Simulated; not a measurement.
# Nb⁸⁺: atomic calculation

The niobium ion Nb⁸⁺ in the configuration [Ar] 3d9 4s2 4p4 (high spin). Computed at this level: scalar-relativistic Kohn-Sham, PBEsol, spin-polarised, spherical densities, finite nucleus (the in-house radial solver).

### Input file
```
Z 41
configuration [Ar] 3d9 4s2 4p4
relativity scalar-relativistic
functional pbe_sol,pbe_sol
spin polarised
nucleus finite rms 4.324 fm
c 137.035999084
```

Energies in input and log are in hartree, lengths in bohr (the nuclear radius in fm).

### The program's output
```
1s      1   1.0000        -696.66877693
2s      1   1.0000        -102.60775718
2p      1   3.0000         -92.28319317
3s      1   1.0000         -21.68205650
3p      1   3.0000         -18.30402965
3d      1   5.0000         -12.82418614
4s      1   1.0000          -6.71877883
4p      1   3.0000          -5.70451219
1s      2   1.0000        -696.65206345
2s      2   1.0000        -102.53951383
2p      2   3.0000         -92.22386248
3s      2   1.0000         -21.58983190
3p      2   3.0000         -18.20912445
3d      2   4.0000         -12.71954658
4s      2   1.0000          -6.58820438
4p      2   1.0000          -5.57679608
Etot -3792.4778701669447
Ekin 3905.5807615723816
Encl -8958.291501813273
Eh 1371.5297952744318
Exc -111.29692520048444
err 7.079352489700295e-10
it 15
```

### Orbitals

```
orbital  occupation  energy (eV)  ⟨r⟩ (bohr)  outer maximum (bohr)
  1s up           1     −18957.3     0.03611                0.0235
1s down           1     −18956.9     0.03611                0.0235
  2s up           1      −2792.1      0.1581                 0.133
2s down           1      −2790.2      0.1580                 0.133
  2p up           3      −2511.2      0.1377                 0.106
2p down           3      −2509.5      0.1377                 0.106
  3s up           1     −589.999      0.4387                 0.393
3s down           1     −587.489      0.4390                 0.394
  3p up           3     −498.078      0.4396                 0.386
3p down           3     −495.496      0.4398                 0.387
  3d up           5     −348.964      0.4212                 0.329
3d down           4     −346.116      0.4215                 0.330
  4s up           1     −182.827       1.049                 0.976
4s down           1     −179.274       1.052                 0.976
  4p up           3     −155.228       1.118                  1.03
4p down           1     −151.752       1.123                  1.03
```

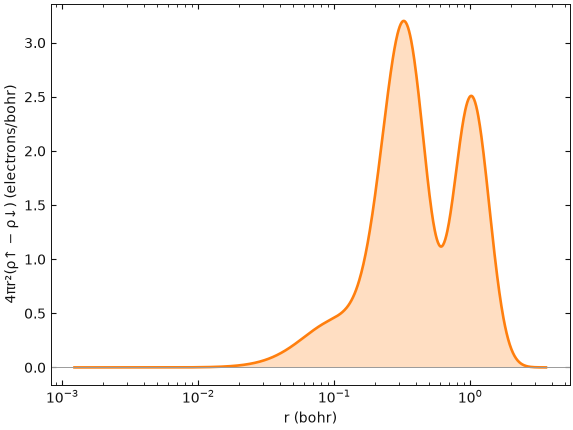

Figure 1. The radial spin density. The curve integrates to 3 unpaired electrons, held by 3d (+1) and 4p (+2). Its largest value, 3.20 electrons/bohr, lies near r = 0.32 bohr. Regions of the opposite sign are negligible.

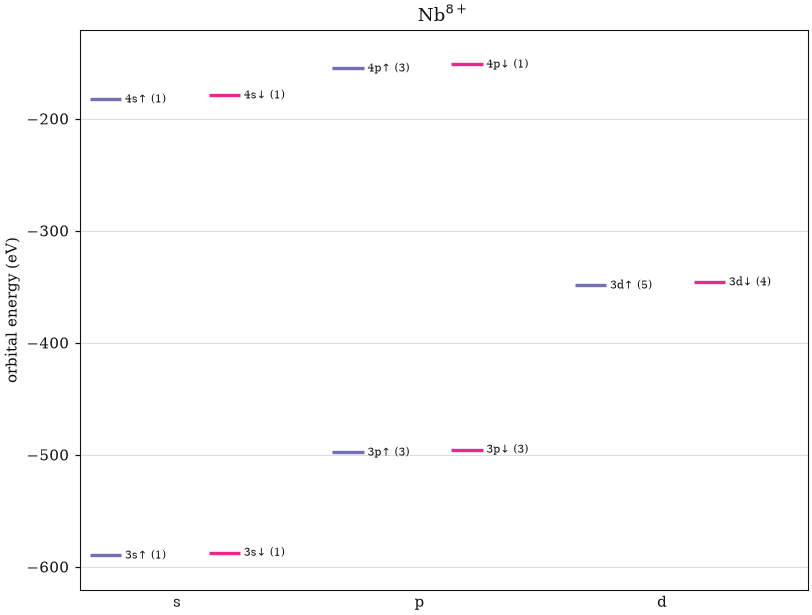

Figure 2. The outer levels are drawn by angular momentum (occupations in brackets, up spins at the left of each column and down spins at the right). The highest occupied level is 4p down at −151.8 eV. The highest 6 occupied levels, from the top down, are 4p down (−151.8 eV), 4p up (−155.2 eV), 4s down (−179.3 eV), 4s up (−182.8 eV), 3d down (−346.1 eV), 3d up (−349.0 eV). The largest exchange splitting (down less up) among the shells drawn in both spins is that of 4s, 3.55 eV. The open 3d shell lies under a filled one.

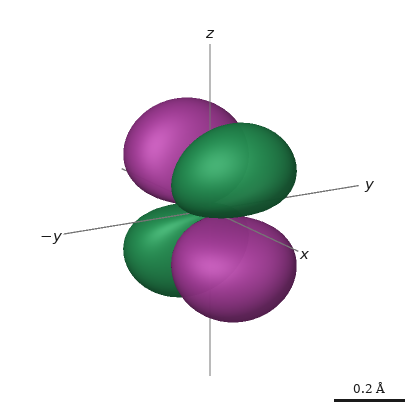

Figure 3. The 3d(xz) orbital of down spin. The radial function comes from the spherical calculation and is multiplied by a real spherical harmonic; the overall sign is chosen so that the largest lobe of P(r) is positive; at the scalar-relativistic level it is the large component. The surface of constant |ψ| that holds about 80 % of the electron is drawn, green where ψ is positive and pink where it is negative. It has the nodal planes xy and yz and no radial node. The maximum of P² lies at 0.330 bohr, ⟨r⟩ = 0.421 bohr, 90 % of the charge lies within 0.671 bohr, and the eigenvalue is −346.1 eV, with 4 electrons in the shell for this spin.

### Key numbers

| quantity | value |
| --- | --- |
| outcome | converged |
| total energy | −3792.4779 hartree |
| kinetic energy | 3905.5808 hartree |
| electron–nucleus energy | −8958.2915 hartree |
| Hartree energy | 1371.5298 hartree |
| exchange–correlation energy | −111.296925 hartree |
| radius at density 0.001 e/bohr³ | 2.41 bohr |
| SCF iterations | 15 |
| hardware | 1 CPU thread, shared host |

Timing: the run behind this took 0.13 s of wall time on one thread (processor not recorded).
